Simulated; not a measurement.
# Electron bands of TiSe₂

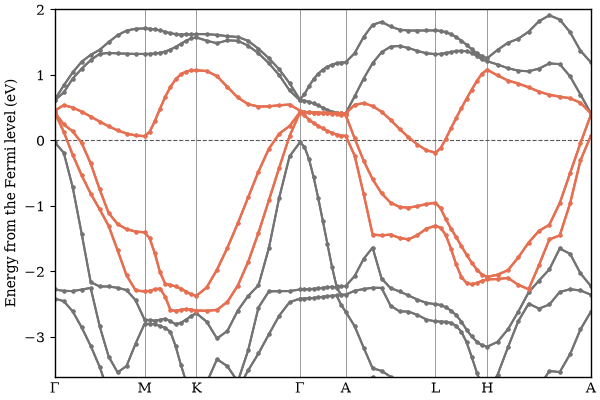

TiSe₂ (space group P3̄m1, No. 164), a = 3.536 Å and c = 6.004 Å. These bands were taken from a PBE calculation with spin–orbit coupling by the program (a plane-wave cutoff of 420 eV and 12 × 12 × 6 k-points). Dots are the computed points. Zero is the Fermi level.

There is no gap: three bands pass through the Fermi level on the path, each holding both spins. The lowest of them runs from −2.60 eV between K and M (about 40 % of the way from K) to 0.42 eV at Γ. Another, higher up, runs from −2.37 eV at K to 0.43 eV at Γ.

Cost of the run (SCF, bands and DOS, PBE, spin-orbit, TiSe2, 3 atoms, k-mesh 12×12×6, cutoff 420 eV, dense mesh 18×18×8): 1.7 min of wall time on 4 threads of Arm Neoverse V2, shared host.
